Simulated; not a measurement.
# GaAs: a failed or faulty run and its cure

System: GaAs (6 atoms in the cell).
Method of run A: DFT, LDA, plane waves, PAW, PAW set soft_1, no spin polarisation.

The structure derives from an entry of the Crystallography Open Database. Some settings of this run were made unusual or wrong on purpose. Text and figures count atoms from 1; the logs count them from 0 in places.

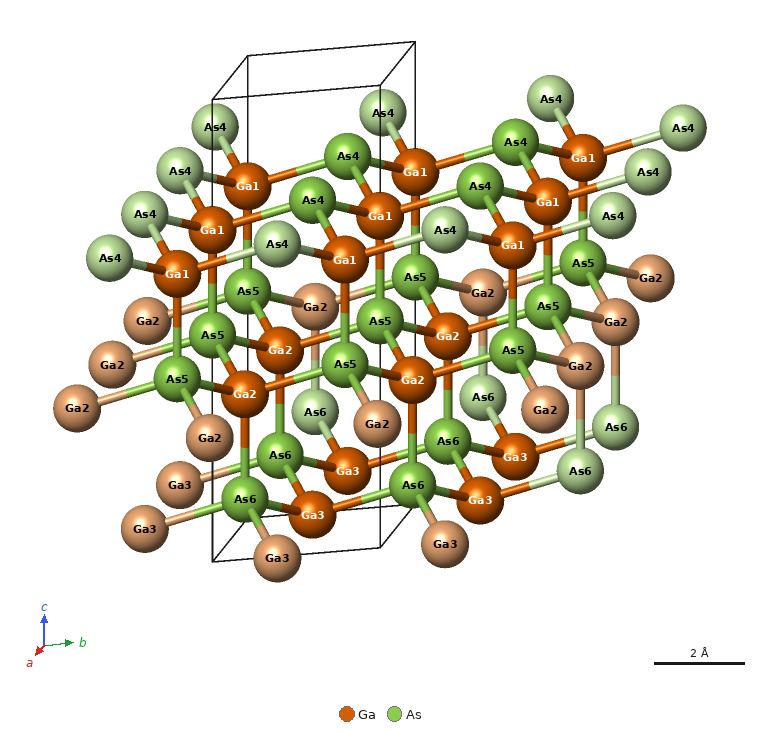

Fig. 1: The input geometry (ball-and-stick view of the cell of the calculation, set on other vectors, repeated 2 × 2 × 1, seen slightly off an axis; neighbours outside the cell are drawn fainter; atoms are numbered from 1 in the order of the input). An atom can appear more than once, as a periodic image. Near neighbours in the periodic cell (some may lie outside the picture): Ga has 4 As at 2.43 Å; Ga has 3 As at 2.43 Å; As has 3 Ga at 2.43 Å; As has 4 Ga at 2.43 Å.

**Input, run A**
```yaml
crystal:
  lattice:
    - [2.8013923156, -2.8013923156, 0.0]
    - [2.8013923156, 0.0, -2.8013923156]
    - [6.1801349005, 6.1801349005, 6.1801349005]
  atoms:
    - { symbol: Ga, position: [1.0, 0.0, 0.7177391212] }
    - { symbol: Ga, position: [0.3333333333, 0.3333333333, 0.4155458994] }
    - { symbol: Ga, position: [0.6666666667, 0.6666666667, 0.1133526775] }
    - { symbol: As, position: [0.6666666667, 0.6666666667, 0.7932874267] }
    - { symbol: As, position: [1.0, 0.0, 0.4910942048] }
    - { symbol: As, position: [0.3333333333, 0.3333333333, 0.188900983] }
basis:
  ecutwfc: 420
kpoints:
  mp_grid: { grid: [1, 1, 1] }
hamiltonian:
  xc: lda
  pseudopotentials: { kind: paw, paw: { folder: soft_1 } }
scf:
  occupations: { method: gaussian, width: 0.05 }
  max_iter: 80
output:
  forces: true
  eigenvalues: true
  stress: true
```

Command:
```bash
dft run input.yaml --threads 2 --pin off --max-ram 4096MiB --backend cpu --events-out ev --progress --plain --runs-dir out
```

Hardware: 2 threads of Arm Neoverse N1, 98 GiB of memory available, shared host.

**Output, shortened to warnings, some set-up lines, iterations and results (run A)**
```
Warning: [file] the record states the generating functional pbe (its physics header spells it `PBE`), which answers neither for hamiltonian.xc's functional nor for the lda family's — results may be inconsistent (PPs are generated against a specific XC)
Warning: [file] the record states the generating functional pbe (its physics header spells it `PBE`), which answers neither for hamiltonian.xc's functional nor for the lda family's — results may be inconsistent (PPs are generated against a specific XC)
Basis set: ecut = 420 eV, 2843 PW (Γ)
Symmetry: 6 space group operations
k-points: 1
Initial density: superposition of atomic densities (chi_scale 0.1, normalization cell, long waves kept (reshape's long-wave potential 0.07 eV rms))
[...]
SCF iter   1: F=—  HF=-25418.362260 eV  |F-HF|=—  |Δ(HF+E_count)|=         —  Δρ=7.23e-2  dr2=6.89e0  ethr=3.10e-3  ⟨swp⟩=6.0  Hψ=158  notcnv=0
SCF iter   2: F=—  HF=-25416.824161 eV  |F-HF|=—  |Δ(HF+E_count)|=    1.54e0  Δρ=3.36e-2  dr2=3.72e0  ethr=3.10e-3  ⟨swp⟩=3.0  Hψ=74  notcnv=0  defer=3
SCF iter   3: F=—  HF=-25416.352802 eV  |F-HF|=—  |Δ(HF+E_count)|=   4.71e-1  Δρ=1.60e-2  dr2=5.91e-1  ethr=3.10e-3  ⟨swp⟩=4.0  Hψ=98  notcnv=0  defer=3
SCF iter   4: F=—  HF=-25416.573451 eV  |F-HF|=—  |Δ(HF+E_count)|=   2.21e-1  Δρ=2.98e-2  dr2=4.43e0  ethr=7.04e-4  ⟨swp⟩=5.0  Hψ=206  notcnv=0  defer=1  recentre
SCF iter   5: F=—  HF=-25416.245004 eV  |F-HF|=—  |Δ(HF+E_count)|=   3.28e-1  Δρ=4.97e-3  dr2=7.78e-2  ethr=7.04e-4  ⟨swp⟩=3.0  Hψ=76  notcnv=0  defer=3
[... 19 lines ...]
SCF iter  25: F=—  HF=-25416.235521 eV  |F-HF|=—  |Δ(HF+E_count)|=   1.35e-7  Δρ=1.47e-5  dr2=1.37e-6  ethr=3.68e-9  ⟨swp⟩=1.0  Hψ=48  notcnv=0  defer=3
SCF iter  26: F=—  HF=-25416.235521 eV  |F-HF|=—  |Δ(HF+E_count)|=   7.88e-8  Δρ=8.89e-6  dr2=4.44e-7  ethr=1.64e-9  ⟨swp⟩=1.0  Hψ=48  notcnv=0  defer=3
SCF iter  27: F=—  HF=-25416.235520 eV  |F-HF|=—  |Δ(HF+E_count)|=   1.40e-8  Δρ=4.19e-6  dr2=1.11e-7  ethr=5.29e-10  ⟨swp⟩=1.0  Hψ=48  notcnv=0  defer=3
SCF iter  28: F=-25416.235520 eV  HF=-25416.235520 eV  |F-HF|=1.32e-8  |Δ(HF+E_count)|=   3.96e-9  Δρ=1.54e-6  dr2=1.61e-8  ethr=1.19e-10  ⟨swp⟩=9.0  Hψ=177  notcnv=0
SCF 1 converged in 28 iterations: F = -25416.235520 eV  dr2 = 1.61e-8
SCF converged after 28 iterations
Free energy (F): -25416.235520 eV
Harris-Foulkes:  -25416.235520 eV  (|F-HF|=1.32e-8)
Internal energy: -25416.170639 eV  (E = F + TS)
E sigma→0 (E₀):  -25416.203080 eV
Entropy (-TS):   -0.064881 eV (-10.814 meV/atom)
Fermi energy:    7.293178 eV
--- Per-component energies (eV) ---
  E_band       = -982.361156
  E_kinetic    = 667.854566
  E_local      = -12158.535742  (includes V_loc(G=0)·N_el)
  E_nonlocal   = -1434.858758
  E_hartree    = 6970.648638
  E_xc         = -402.405894
  E_vxc        = -394.709706  (∫ρ·V_xc dr)
  E_paw        = -11554.198667  (= ΣΔE_a)
  E_vpaw       = -1603.406677  (= ΣTr[D̂ρ^β])
  E_aug_tail   = -0.000695  (compensation charges beyond the density's cutoff)
  E_ewald      = -7516.085218
  E_core_change = 11.411131  (= ΣΔE_core)
  E_smearing   = -0.064881  (= −TS)
  E_closure    = -0.000000  (closes the sum)
  Σ components = -25416.235520   (vs F -25416.235520, Δ=0.00e0)
--- Forces (eV/Å), atoms counted from 1 ---
  atom   1  Ga    -0.37337318    -0.37337318    -0.37337318
  atom   2  Ga    -0.54115480    -0.54115480    -0.54115480
  atom   3  Ga    -0.85434315    -0.85434315    -0.85434315
  atom   4  As     0.68403230     0.68403230     0.68403230
  atom   5  As     0.60778577     0.60778577     0.60778577
  atom   6  As     0.47707325     0.47707325     0.47707325
  max |Σ_I F_I| component: 2.02e-5 eV/Å
--- Stress (GPa, compression-positive) ---
       29.910639      -7.413494      -7.413494
       -7.413494      29.910639      -7.413494
       -7.413494      -7.413494      29.910639
  P = ⅓ Tr σ = 29.9106 GPa (299.106 kbar)
```

Question: What went wrong, and how is the input to be mended?

Answer: The input was spoiled on purpose: one k-point for a small cell (`kpoints.mp_grid.grid`). One point cannot sample the zone of a small cell. The run converged all the same; its numbers are those of the faulty input and shouldn't be used. Warnings of the run: the PAW datasets were made with another functional.

A run of the same system that converges differs from this input as follows (lines with − go, lines with + come):
```diff
-  mp_grid: { grid: [1, 1, 1] }
+  mp_grid: { grid: [10, 10, 4] }
-  max_iter: 80
```

**Output, shortened to warnings, some set-up lines, iterations and results (run B)**
```
Warning: [file] the record states the generating functional pbe (its physics header spells it `PBE`), which answers neither for hamiltonian.xc's functional nor for the lda family's — results may be inconsistent (PPs are generated against a specific XC)
Warning: [file] the record states the generating functional pbe (its physics header spells it `PBE`), which answers neither for hamiltonian.xc's functional nor for the lda family's — results may be inconsistent (PPs are generated against a specific XC)
Basis set: ecut = 420 eV, 2843 PW (Γ)
Symmetry: 6 space group operations
k-points: 50 of 400 (time reversal used)
Initial density: superposition of atomic densities (chi_scale 0.1, normalization cell, long waves kept (reshape's long-wave potential 0.07 eV rms))
[...]
SCF iter   1: F=—  HF=-25443.294030 eV  |F-HF|=—  |Δ(HF+E_count)|=         —  Δρ=3.97e-2  dr2=1.86e0  ethr=3.10e-3  ⟨swp⟩=6.1  Hψ=8969  notcnv=0
SCF iter   2: F=—  HF=-25442.937791 eV  |F-HF|=—  |Δ(HF+E_count)|=   3.56e-1  Δρ=2.07e-2  dr2=4.79e-1  ethr=2.22e-3  ⟨swp⟩=2.2  Hψ=3256  notcnv=0  defer=162
SCF iter   3: F=—  HF=-25442.816716 eV  |F-HF|=—  |Δ(HF+E_count)|=   1.21e-1  Δρ=6.33e-3  dr2=2.22e-1  ethr=5.71e-4  ⟨swp⟩=3.5  Hψ=3969  notcnv=0  defer=112
SCF iter   4: F=—  HF=-25442.777629 eV  |F-HF|=—  |Δ(HF+E_count)|=   3.91e-2  Δρ=1.62e-3  dr2=6.14e-3  ethr=2.65e-4  ⟨swp⟩=3.0  Hψ=3942  notcnv=0  defer=132
SCF iter   5: F=—  HF=-25442.778330 eV  |F-HF|=—  |Δ(HF+E_count)|=   7.02e-4  Δρ=8.54e-4  dr2=1.85e-3  ethr=7.31e-6  ⟨swp⟩=5.1  Hψ=6472  notcnv=0  defer=156
SCF iter   6: F=—  HF=-25442.778107 eV  |F-HF|=—  |Δ(HF+E_count)|=   2.23e-4  Δρ=1.83e-4  dr2=8.65e-5  ethr=2.21e-6  ⟨swp⟩=2.1  Hψ=4356  notcnv=0  defer=156
SCF iter   7: F=—  HF=-25442.778092 eV  |F-HF|=—  |Δ(HF+E_count)|=   1.57e-5  Δρ=9.57e-5  dr2=1.77e-5  ethr=1.03e-7  ⟨swp⟩=2.0  Hψ=4346  notcnv=0  defer=156
SCF iter   8: F=—  HF=-25442.778097 eV  |F-HF|=—  |Δ(HF+E_count)|=   5.55e-6  Δρ=4.45e-5  dr2=3.19e-6  ethr=2.11e-8  ⟨swp⟩=2.0  Hψ=3746  notcnv=0  defer=156
SCF iter   9: F=—  HF=-25442.778098 eV  |F-HF|=—  |Δ(HF+E_count)|=   7.98e-7  Δρ=1.60e-5  dr2=3.81e-7  ethr=3.79e-9  ⟨swp⟩=2.0  Hψ=4239  notcnv=0  defer=156
SCF iter  10: F=-25442.778098 eV  HF=-25442.778098 eV  |F-HF|=8.49e-8  |Δ(HF+E_count)|=   1.96e-7  Δρ=6.00e-6  dr2=8.63e-8  ethr=1.19e-10  ⟨swp⟩=10.3  Hψ=12934  notcnv=0
SCF 1 converged in 10 iterations: F = -25442.778098 eV  dr2 = 8.63e-8
SCF converged after 10 iterations
Free energy (F): -25442.778098 eV
Harris-Foulkes:  -25442.778098 eV  (|F-HF|=8.49e-8)
Internal energy: -25442.777425 eV  (E = F + TS)
E sigma→0 (E₀):  -25442.777761 eV
Entropy (-TS):   -0.000673 eV (-0.112 meV/atom)
Fermi energy:    6.932372 eV
--- Per-component energies (eV) ---
  E_band       = -1067.471508
  E_kinetic    = 630.223645
  E_local      = -12084.099199  (includes V_loc(G=0)·N_el)
  E_nonlocal   = -1445.149060
  E_hartree    = 6900.425645
  E_xc         = -399.601470
  E_vxc        = -390.789094  (∫ρ·V_xc dr)
  E_paw        = -11539.902207  (= ΣΔE_a)
  E_vpaw       = -1578.495716  (= ΣTr[D̂ρ^β])
  E_aug_tail   = -0.000692  (compensation charges beyond the density's cutoff)
  E_ewald      = -7516.085218
  E_core_change = 11.411131  (= ΣΔE_core)
  E_smearing   = -0.000673  (= −TS)
  E_closure    = 0.000000  (closes the sum)
  Σ components = -25442.778098   (vs F -25442.778098, Δ=0.00e0)
--- Forces (eV/Å), atoms counted from 1 ---
  atom   1  Ga     0.31189063     0.31189063     0.31189063
  atom   2  Ga     0.21101334     0.21101334     0.21101334
  atom   3  Ga    -0.42362840    -0.42362840    -0.42362840
  atom   4  As     0.51785414     0.51785414     0.51785414
  atom   5  As    -0.21087044    -0.21087044    -0.21087044
  atom   6  As    -0.40628357    -0.40628357    -0.40628357
  max |Σ_I F_I| component: 2.43e-5 eV/Å
--- Stress (GPa, compression-positive) ---
       -1.498187      -1.023148      -1.023148
       -1.023148      -1.498187      -1.023148
       -1.023148      -1.023148      -1.498187
  P = ⅓ Tr σ = -1.4982 GPa (-14.982 kbar)
```

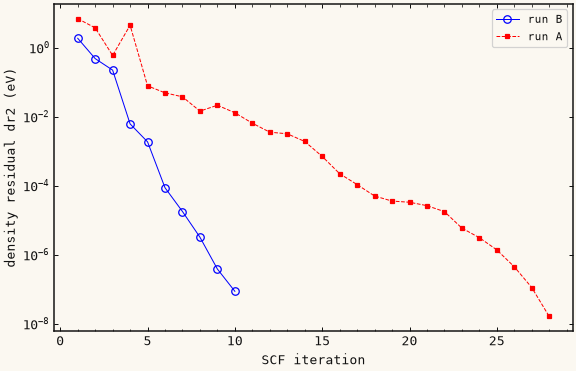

Fig. 2: Convergence of the two runs: density residual dr2 against the SCF iteration. Run B takes 10 iterations in all, and run A takes 28.

**The two runs side by side**

| quantity | run A | run B |
| --- | --- | --- |
| outcome | converged | converged |
| free energy per atom (eV) | −4236.0393 | −4240.4630 |
| energy per atom, smearing taken to zero (eV) | −4236.0338 | −4240.4630 |
| pressure (GPa) | 29.91 | −1.50 |
| largest force (eV/Å) | 1.480 | 0.897 |
| SCF iterations | 28 | 10 |
| irreducible k-points | 1 | 50 |
| plane waves at Γ | 2843 | 2843 |
| wall time (shared host) | 2.2 s | 38 s |

The free energy of run B is 4423.8 meV per atom lower, which comes mainly from the change of mesh; a solver setting shouldn't move a converged energy. The pressure goes from 29.91 to −1.50 GPa. The largest force goes from 1.480 to 0.897 eV/Å. The SCF takes 10 iterations against 28. The irreducible k-points go from 1 to 50. On the same kind of shared host run B took about 17 times as long.

Notes on run B: The program warns: the PAW datasets were made with another functional.
